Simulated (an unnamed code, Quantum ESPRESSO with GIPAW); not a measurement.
## KAsF6: NMR parameters from first principles

The task is to compute the NMR parameters of KAsF6 site by site.

Method: DFT, PBEsol, plane-wave PAW (pslibrary 1.0.0 recipes), scalar-relativistic, GIPAW; a patched development version of the program, in Quantum ESPRESSO with GIPAW 8.0dev (patched build).

## 1. The structure

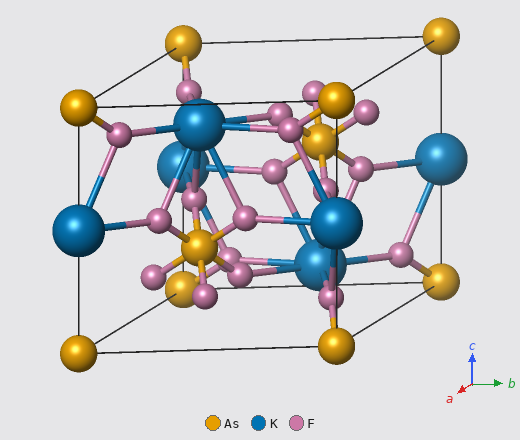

The cell as given, slightly off an axis (arsenic orange, potassium blue, fluorine pink). This picture shows the conventional cell, with its axes. Bonds to atoms that aren't drawn are left out. Some periodic images of atoms are drawn too.

The cell is an entry of the Crystallography Open Database; it need not be the form that is stable at ambient conditions.

This structure had its atoms relaxed beforehand (DFT, PBEsol, plane-wave PAW (pslibrary 1.0.0 recipes), Quantum ESPRESSO with GIPAW), starting from the database entry, since shieldings follow bond lengths closely.

## 2. Ground state

The shielding is a linear response of the occupied states, which this run provides. It is converged far beyond what an energy needs, since the response uses the wavefunctions themselves. No empty states are asked for: the response is solved without them. The mesh has a spacing of 0.33 Å⁻¹ at most. The PAW files were made with ld1.x from the pslibrary 1.0.0 recipes, with GIPAW reconstruction switched on (the recipe of F slightly mended, as the packaged one fails to give a sound file).

Input file scf.in:

```
&control
  calculation = 'scf'
  prefix = 'x'
  outdir = './tmp/'
  pseudo_dir = './'
/
&system
  ibrav = 0
  nat = 8
  ntyp = 3
  ecutwfc = 55
  ecutrho = 330
  nbnd = 33
/
&electrons
  conv_thr = 1.0d-10
  mixing_beta = 0.7
  electron_maxstep = 100
/
ATOMIC_SPECIES
  As 74.922 As.pbesol-dn-kjpaw_psl.1.0.0-gipaw.UPF
  K 39.098 K.pbesol-spn-kjpaw_psl.1.0.0-gipaw.UPF
  F 18.998 F.pbesol-n-kjpaw_psl.1.0.0-gipaw.UPF
CELL_PARAMETERS angstrom
  3.67600000 2.12233959 2.41166667
  -3.67600000 2.12233959 2.41166667
  0.00000000 -4.24467918 2.41166667
ATOMIC_POSITIONS crystal
  As 0.00000000 0.00000000 0.00000000
  K 0.50000000 0.50000000 0.50000000
  F 0.74535705 0.08083364 0.74535705
  F 0.74535705 0.74535705 0.08083364
  F 0.08083364 0.74535705 0.74535705
  F 0.25464295 0.91916636 0.25464295
  F 0.91916636 0.25464295 0.25464295
  F 0.25464295 0.25464295 0.91916636
K_POINTS automatic
  4 4 4 0 0 0
```

Run with:

```bash
mpirun -np 4 pw.x -nk 4 -in scf.in > scf.out
```

What it wrote:

```text
using ibrav=0 with symmetry is DISCOURAGED, use correct ibrav instead

     bravais-lattice index     =            0
     lattice parameter (alat)  =       9.2255  a.u.
     unit-cell volume          =     761.8255 (a.u.)^3
     number of atoms/cell      =            8
     number of atomic types    =            3
     number of electrons       =        66.00
     number of Kohn-Sham states=           33
     kinetic-energy cutoff     =      55.0000  Ry
     charge density cutoff     =     330.0000  Ry
     scf convergence threshold =      1.0E-10
     mixing beta               =       0.7000
     number of iterations used =            8  plain     mixing
     Exchange-correlation= SLA-PW-PSX-PSC
                           (   1   4  10   8   0   0   0)
[...]
As               15.00    74.92200     As( 1.00)
     K                 9.00    39.09800     K ( 1.00)
     F                 7.00    18.99800     F ( 1.00)

     12 Sym. Ops., with inversion, found
[...]
number of k points=    13
[...]
Dense  grid:    77175 G-vectors     FFT dimensions: (  54,  54,  54)

     Smooth grid:    41997 G-vectors     FFT dimensions: (  45,  45,  45)

     Check: negative core charge=   -0.000003

     Initial potential from superposition of free atoms

     starting charge      65.9812, renormalised to      66.0000
     Starting wfcs are   41 randomized atomic wfcs

     Self-consistent Calculation

     iteration #  1     ecut=    55.00 Ry     beta= 0.70
     Davidson diagonalization with overlap
     ethr =  1.00E-02,  avg # of iterations =  2.0

     total energy              =    -817.61479563 Ry
     estimated scf accuracy    <       0.98256019 Ry

     iteration #  2     ecut=    55.00 Ry     beta= 0.70
     Davidson diagonalization with overlap
     ethr =  1.49E-03,  avg # of iterations =  3.0

     total energy              =    -817.91699143 Ry
     estimated scf accuracy    <       0.89425173 Ry

     iteration #  3     ecut=    55.00 Ry     beta= 0.70
     Davidson diagonalization with overlap
     ethr =  1.35E-03,  avg # of iterations =  2.4

     total energy              =    -818.07976682 Ry
     estimated scf accuracy    <       0.00613999 Ry

[...]
total energy              =    -818.08469901 Ry
[...]
iteration # 11     ecut=    55.00 Ry     beta= 0.70
     Davidson diagonalization with overlap
     ethr =  4.32E-13,  avg # of iterations =  4.7

     total energy              =    -818.08469901 Ry
     estimated scf accuracy    <          1.5E-10 Ry

     iteration # 12     ecut=    55.00 Ry     beta= 0.70
     Davidson diagonalization with overlap
     ethr =  2.24E-13,  avg # of iterations =  2.9

     End of self-consistent calculation
     [one-electron energies left out]

!    total energy              =    -818.08469901 Ry
     total all-electron energy =     -6917.083732 Ry
     estimated scf accuracy    <          4.6E-12 Ry

     The total energy is the sum of the following terms:
     one-electron contribution =    -425.43575164 Ry
     hartree contribution      =     247.70859977 Ry
     xc contribution           =    -119.85805492 Ry
     ewald contribution        =    -293.41794147 Ry
     one-center paw contrib.   =    -227.08155074 Ry

     convergence has been achieved in  12 iterations
[...]
JOB DONE.
```

It converged in 12 cycles to an estimated accuracy of 5e-12 Ry, on 13 irreducible k-points.

## 3. Shieldings

The job finds the current that a weak uniform field induces (applied as a long wave, q_gipaw) and the field that this current makes at each nucleus. On atoms with p or d valence electrons much of the paramagnetic part arises close to the nucleus, where the PAW partial waves rebuild the true states. pawproj makes the reconstruction use the PAW data sets' own projectors.

Input file nmr.in:

```
&inputgipaw
  job = 'nmr'
  prefix = 'x'
  tmp_dir = './tmp/'
  restart_mode = 'from_scratch'
  verbosity = 'low'
  q_gipaw = 0.01
  spline_ps = .true.
  conv_threshold = 1.0d-11
  use_nmr_macroscopic_shape = .false.
  pawproj(1) = .true.
  pawproj(2) = .true.
  pawproj(3) = .true.
/
```

Run with:

```bash
mpirun -np 4 gipaw.x -in nmr.in > nmr.out
```

What it wrote:

```text
[banner, memory and clock lines left out]
[a note of our patched build left out]

     Parallelizing q-star over 1 images

     IMPORTANT: XC functional enforced from input :
     Exchange-correlation= PBESOL
                           (   1   4  10   8   0   0   0)
     Any further DFT definition will be discarded
     Please, verify this is what you really want

     Check: negative core charge=   -0.000003
[...]
projs nearly linearly dependent: l=0  n1,n2= 1, 2  s=  0.99583929
[...]
WARNING: some symmetry operations do not permute x, y and z, so the susceptibility and the shape term are
     wrong: all shieldings move alike (in wurtzite BN nosym gave 13 and 6 ppm more at 3 and 6 points an axis).
     Run pw.x with nosym, and raise the mesh until the susceptibility stays

     alpha_pv=     70.4562 eV

     spline_ps is .false., expect some extrapolation errors

     q-space interpolation up to    66.00 Rydberg

     GIPAW job: nmr
     NMR macroscopic correction: no
[...]
Computing the magnetic susceptibility     isolve=0    ethr=  0.1000E-10
     Starting from scratch
     k-point #    1 of    13      pool #  1
[...]
End of magnetic susceptibility calculation

     f-sum rule (1st term):
           -50.6152          0.0000          0.0000
             0.0000        -50.6152         -0.0000
             0.0000         -0.0000        -50.6336

     f-sum rule (2nd term):
            -2.3234         -0.0000          0.0000
             0.0000         -2.3234          0.0000
            -0.0000          0.0000         -2.3047

     f-sum rule (should be   -52.9225):
           -52.9386          0.0000          0.0000
             0.0000        -52.9386         -0.0000
             0.0000         -0.0000        -52.9383

[... susceptibilities left out ...]
     Contributions to the NMR chemical shifts: -------------------------------

     Macroscopic shape contribution in ppm:                    0.00
             0.0000          0.0000          0.0000
             0.0000          0.0000          0.0000
             0.0000          0.0000          0.0000

     Core contribution in ppm:

     Atom  1  As  pos: (  0.000000  0.000000  0.000000)  core sigma:        2539.84
     Atom  2  K   pos: (  0.000000  0.000000  0.740995)  core sigma:        1192.38
     Atom  3  F   pos: (  0.500371 -0.288890  0.776339)  core sigma:         305.83
     Atom  4  F   pos: (  0.000000  0.577779  0.776339)  core sigma:         305.83
     Atom  5  F   pos: ( -0.500371 -0.288890  0.776339)  core sigma:         305.83
     Atom  6  F   pos: ( -0.500371  0.288890  0.705651)  core sigma:         305.83
     Atom  7  F   pos: (  0.500371  0.288890  0.705651)  core sigma:         305.83
     Atom  8  F   pos: (  0.000000 -0.577779  0.705651)  core sigma:         305.83

     Bare contribution in ppm:

     Atom  1  As  pos: (  0.000000  0.000000  0.000000)  bare sigma:          19.83
[...]
Atom  2  K   pos: (  0.000000  0.000000  0.740995)  bare sigma:         126.30
[...]
Atom  3  F   pos: (  0.500371 -0.288890  0.776339)  bare sigma:          61.96
[...]
Atom  4  F   pos: (  0.000000  0.577779  0.776339)  bare sigma:          61.96
[...]
Atom  5  F   pos: ( -0.500371 -0.288890  0.776339)  bare sigma:          61.96
[...]
Atom  6  F   pos: ( -0.500371  0.288890  0.705651)  bare sigma:          61.96
[...]
Atom  7  F   pos: (  0.500371  0.288890  0.705651)  bare sigma:          61.96
[...]
Atom  8  F   pos: (  0.000000 -0.577779  0.705651)  bare sigma:          61.96
[...]
Diamagnetic contribution in ppm:

     Atom  1  As  pos: (  0.000000  0.000000  0.000000)  dia sigma:         310.41
[...]
Atom  2  K   pos: (  0.000000  0.000000  0.740995)  dia sigma:          -3.49
[...]
Atom  3  F   pos: (  0.500371 -0.288890  0.776339)  dia sigma:          42.78
[...]
Atom  4  F   pos: (  0.000000  0.577779  0.776339)  dia sigma:          42.78
[...]
Atom  5  F   pos: ( -0.500371 -0.288890  0.776339)  dia sigma:          42.78
[...]
Atom  6  F   pos: ( -0.500371  0.288890  0.705651)  dia sigma:          42.78
[...]
Atom  7  F   pos: (  0.500371  0.288890  0.705651)  dia sigma:          42.78
[...]
Atom  8  F   pos: (  0.000000 -0.577779  0.705651)  dia sigma:          42.78
[...]
Paramagnetic contribution in ppm:

     Atom  1  As  pos: (  0.000000  0.000000  0.000000)  para sigma:        -625.84
[...]
Atom  2  K   pos: (  0.000000  0.000000  0.740995)  para sigma:        -178.95
[...]
Atom  3  F   pos: (  0.500371 -0.288890  0.776339)  para sigma:          73.50
[...]
Atom  4  F   pos: (  0.000000  0.577779  0.776339)  para sigma:          73.50
[...]
Atom  5  F   pos: ( -0.500371 -0.288890  0.776339)  para sigma:          73.50
[...]
Atom  6  F   pos: ( -0.500371  0.288890  0.705651)  para sigma:          73.50
[...]
Atom  7  F   pos: (  0.500371  0.288890  0.705651)  para sigma:          73.50
[...]
Atom  8  F   pos: (  0.000000 -0.577779  0.705651)  para sigma:          73.50
[...]
Paramagnetic US occ-occ contribution in ppm:

     Atom  1  As  pos: (  0.000000  0.000000  0.000000)  para_oo sigma:         -15.25
[...]
Atom  2  K   pos: (  0.000000  0.000000  0.740995)  para_oo sigma:          -0.82
[...]
Atom  3  F   pos: (  0.500371 -0.288890  0.776339)  para_oo sigma:          -1.02
[...]
Atom  4  F   pos: (  0.000000  0.577779  0.776339)  para_oo sigma:          -1.02
[...]
Atom  5  F   pos: ( -0.500371 -0.288890  0.776339)  para_oo sigma:          -1.02
[...]
Atom  6  F   pos: ( -0.500371  0.288890  0.705651)  para_oo sigma:          -1.02
[...]
Atom  7  F   pos: (  0.500371  0.288890  0.705651)  para_oo sigma:          -1.02
[...]
Atom  8  F   pos: (  0.000000 -0.577779  0.705651)  para_oo sigma:          -1.02
[...]
Paramagnetic US L_R Q_R contribution in ppm:

     Atom  1  As  pos: (  0.000000  0.000000  0.000000)  para_lq sigma:        -978.84
[...]
Atom  2  K   pos: (  0.000000  0.000000  0.740995)  para_lq sigma:         104.55
[...]
Atom  3  F   pos: (  0.500371 -0.288890  0.776339)  para_lq sigma:        -344.63
[...]
Atom  4  F   pos: (  0.000000  0.577779  0.776339)  para_lq sigma:        -344.63
[...]
Atom  5  F   pos: ( -0.500371 -0.288890  0.776339)  para_lq sigma:        -344.63
[...]
Atom  6  F   pos: ( -0.500371  0.288890  0.705651)  para_lq sigma:        -344.63
[...]
Atom  7  F   pos: (  0.500371  0.288890  0.705651)  para_lq sigma:        -344.63
[...]
Atom  8  F   pos: (  0.000000 -0.577779  0.705651)  para_lq sigma:        -344.63
[...]
Total NMR chemical shifts in ppm: ---------------------------------------
     (adopting the Simpson convention for anisotropy and asymmetry)-----------

     Atom  1  As  pos: (  0.000000  0.000000  0.000000)  Total sigma:        1250.16
          1248.6414          0.0000         -0.0000
            -0.0000       1248.6414         -0.0000
            -0.0000         -0.0000       1253.1946

     As      1    anisotropy:      4.55    eta:    0.0000
[...]
Atom  2  K   pos: (  0.000000  0.000000  0.740995)  Total sigma:        1239.96
          1237.6075         -0.0000          0.0000
            -0.0000       1237.6075         -0.0000
            -0.0000         -0.0000       1244.6788

     K       2    anisotropy:      7.07    eta:    0.0000
[...]
Atom  3  F   pos: (  0.500371 -0.288890  0.776339)  Total sigma:         138.42
           189.5266        -91.2098        128.0314
           -91.2098         84.2065        -73.9190
           127.9995        -73.9006        141.5207

     F       3    anisotropy:    314.38    eta:    0.0198
[...]
Atom  4  F   pos: (  0.000000  0.577779  0.776339)  Total sigma:         138.42
[... its tensor is left out ...]
     Atom  5  F   pos: ( -0.500371 -0.288890  0.776339)  Total sigma:         138.42
[... its tensor is left out ...]
     Atom  6  F   pos: ( -0.500371  0.288890  0.705651)  Total sigma:         138.42
[... its tensor is left out ...]
     Atom  7  F   pos: (  0.500371  0.288890  0.705651)  Total sigma:         138.42
[... its tensor is left out ...]
     Atom  8  F   pos: (  0.000000 -0.577779  0.705651)  Total sigma:         138.42
[... its tensor is left out ...]
```

The f-sum rule is met to 0.016 of 52.9 (0.03 %). Converged shieldings require that this miss be small, but a small miss does not prove them. gipaw.x warns that with these symmetry operations the susceptibility and the shape term are unreliable; the other terms are not touched.

From the symmetric part of each tensor, with principal values σ11 ≤ σ22 ≤ σ33: σ_iso is their mean, the span is σ33 − σ11 and the skew 3(σ_iso − σ22)/span. (gipaw.x prints an anisotropy in another convention.)

| site | atom no. | atoms in cell | σ_iso (ppm) | span (ppm) | skew |
| --- | --- | --- | --- | --- | --- |
| As | 1 | 1 | 1250 | 5 | 1.00 |
| K | 2 | 1 | 1240.0 | 7.1 | 1.00 |
| F | 3 | 6 | 138.4 | 316.5 | 0.97 |

The macroscopic shape term is switched off. For a spherical sample the valence susceptibility of this run would add about 8 ppm to every site, a rough estimate, since the susceptibility converges slowly and lacks part of the PAW terms, above all in hexagonal and trigonal cells. Differences within the crystal don't depend on it, but shieldings of different compounds can't be compared to better than a few ppm without it.

An axis of order three or more runs through As and K, so two principal values coincide and the skew is ±1. In this run the largest span is that of F (site symmetry m), with principal values 31.5, 35.7 and 348.0 ppm. On F the most shielded direction lies along its short bond to As: a field along the bond can't mix the bonding orbital with those across it, so the paramagnetic term is smallest there.

How the isotropic values are made up (ppm). The core part is that of the free atom's core; bare is the current of the smooth valence states; the last two are what the PAW spheres add to the diamagnetic and the paramagnetic current:

| site | core | bare | reconstruction, dia | reconstruction, para |
| --- | --- | --- | --- | --- |
| As | 2539.8 | 19.8 | 310.4 | -1619.9 |
| K | 1192.4 | 126.3 | -3.5 | -75.2 |
| F | 305.8 | 62.0 | 42.8 | -272.1 |

## 4. Field gradients

39K and 75As have a quadrupole moment, which couples to the field gradient and broadens the lines. The gradient is a property of the ground-state density and needs no response; it is taken from a second code that counts the whole PAW charge. C_Q = eQV_zz/h, with Q = 0.0603 barn for 39K, 0.311 barn for 75As.

This step: DFT, PBEsol, plane-wave PAW, default files (PAW set soft_2), scalar-relativistic, field gradients (unnamed code), on the same atoms.

Input file input.yaml:

```yaml
crystal:
  lattice:
    - [3.676, 2.1223395895, 2.4116666667]
    - [-3.676, 2.1223395895, 2.4116666667]
    - [0.0, -4.2446791791, 2.4116666667]
  atoms:
    - { symbol: As, position: [0.0, 0.0, 0.0] }
    - { symbol: K, position: [0.5, 0.5, 0.5] }
    - { symbol: F, position: [0.745357052, 0.0808336376, 0.745357052] }
    - { symbol: F, position: [0.745357052, 0.745357052, 0.0808336376] }
    - { symbol: F, position: [0.0808336376, 0.745357052, 0.745357052] }
    - { symbol: F, position: [0.254642948, 0.9191663624, 0.254642948] }
    - { symbol: F, position: [0.9191663624, 0.254642948, 0.254642948] }
    - { symbol: F, position: [0.254642948, 0.254642948, 0.9191663624] }
kpoints:
  mp_grid: { grid: [4, 4, 4] }
scf:
  occupations: { method: fixed }
hamiltonian:
  xc: pbesol
  pseudopotentials: { kind: paw, frozen_core: stored }
output:
  forces: false
  stress: false
  efg: { quadrupole_moments_barn: { As: 0.311, K: 0.0603 } }
  write_density: true
  write_potential: true
  elf: true
  volumetric_format: npy
```

Run with:

```bash
dft run input.yaml --threads 4 --pin off --max-ram 8192MiB --backend cpu --events-out ev --progress --plain --runs-dir out
```

What it wrote:

```text
[... set-up, SCF cycles and energies left out ...]
--- PAW observables at the nuclei: V_zz in 10²¹ V/m², potentials from the cell's mean, atoms counted from 1 ---
  atom   1  As V_zz =    -0.432201   η = 0.0000   by run symmetry: allowed   C_q = -3.2501 MHz
  atom   2  K  V_zz =    +0.577582   η = 0.0000   by run symmetry: allowed   C_q = +0.8421 MHz
  atom   3  F  V_zz =   +20.156959   η = 0.0948   by run symmetry: allowed
  atom   4  F  V_zz =   +20.156959   η = 0.0948   by run symmetry: allowed
  atom   5  F  V_zz =   +20.156959   η = 0.0948   by run symmetry: allowed
  atom   6  F  V_zz =   +20.156959   η = 0.0948   by run symmetry: allowed
  atom   7  F  V_zz =   +20.156959   η = 0.0948   by run symmetry: allowed
  atom   8  F  V_zz =   +20.156959   η = 0.0948   by run symmetry: allowed
--- Band table (eV; the first three rows and the last of 13) ---
  k-point 0: bands = ["-34.2956", "-34.2956", "-34.1530", "-34.1498", "-34.1498", "-24.3565", "-21.5572", "-19.9762", "-19.9428", "-19.9428", "-19.1558", "-19.1558", "-7.9291", "-7.9195", "-7.9195", "-7.8797", "-3.7104", "-3.7104", "-3.6760", "-1.9075", "-1.9075", "-1.5275", "-1.1923", "-1.1923", "-0.6295", "-0.4554", "-0.4554", "-0.2364", "0.1327", "0.1327", "0.2883", "0.2883", "0.8704", "5.9096", "10.7294", "12.3763", "12.3763", "12.8320", "12.8320", "12.8494", "13.7323"]
  k-point 1: bands = ["-34.2956", "-34.2956", "-34.1530", "-34.1498", "-34.1497", "-24.3530", "-21.5365", "-20.0131", "-19.9532", "-19.9264", "-19.1739", "-19.1450", "-8.1414", "-7.9416", "-7.9147", "-7.5500", "-3.8231", "-3.7924", "-3.7376", "-1.8643", "-1.7083", "-1.5201", "-1.2294", "-1.1237", "-0.5294", "-0.4523", "-0.3864", "-0.3807", "-0.1220", "0.1298", "0.3325", "0.3925", "0.7740", "6.2899", "10.7305", "11.8294", "12.1255", "12.4726", "13.1335", "13.3040", "13.8766"]
  k-point 2: bands = ["-34.2957", "-34.2956", "-34.1530", "-34.1498", "-34.1497", "-24.3495", "-21.5146", "-20.0604", "-19.9528", "-19.9091", "-19.1929", "-19.1356", "-8.2189", "-7.9547", "-7.9098", "-7.3568", "-3.9576", "-3.8634", "-3.7767", "-1.9069", "-1.5580", "-1.3388", "-1.1230", "-1.0566", "-0.7970", "-0.5616", "-0.3519", "-0.2857", "-0.2199", "0.1380", "0.3556", "0.4642", "0.6515", "6.6881", "10.5943", "11.5194", "12.0536", "12.5205", "13.1697", "13.4749", "13.7268"]
  k-point 12: bands = ["-34.2957", "-34.2957", "-34.1530", "-34.1497", "-34.1497", "-24.3421", "-21.4239", "-20.0671", "-19.9198", "-19.9198", "-19.2569", "-19.2569", "-8.0217", "-7.9026", "-7.9026", "-7.5815", "-4.0270", "-3.5888", "-3.5888", "-1.7684", "-1.5285", "-1.5285", "-1.0651", "-1.0651", "-0.8665", "-0.8665", "-0.5265", "-0.1586", "-0.1586", "0.2091", "0.3228", "0.5007", "0.5007", "6.7676", "11.5774", "12.1088", "12.1088", "13.2313", "13.2313", "13.4725", "13.9443"]

[the lines on potentials at the nuclei are left out]
```

Wall time 1.7 s (4 threads); peak memory 0.43 GiB; 4.2 s of CPU time.

Among nuclei of half-integer spin the second-order effect is largest for 75As on As (spin 3/2, C_Q -3.25 MHz): at 9.4 T it moves the centre of gravity of the MAS line by -56 ppm from δ_iso, and by a quarter of that at twice the field, by δ_Q = −(3/40)(C_Q/ν0)²(1 + η²/3)[I(I+1) − 3/4]/[I²(2I−1)²] × 10⁶ ppm with ν0 = 68.8 MHz.

[end of part 1 of 2]

[Banner, clock, file and message-heading lines were taken out of the pw.x and gipaw.x logs.]

[Logs are printed without paths, hosts, clocks, repeated set-up lines and the standing remarks that a program may print on its own settings, such as how far it seeks lower states.]

[Hosts, paths, dates, database ids (printed as entryN), source tags and the programs' standing remarks are cut or masked in the printed files.]

[Where no reference line passes its bar on scatter, no shift is given, so a measured shift of this compound may stand uncompared.]
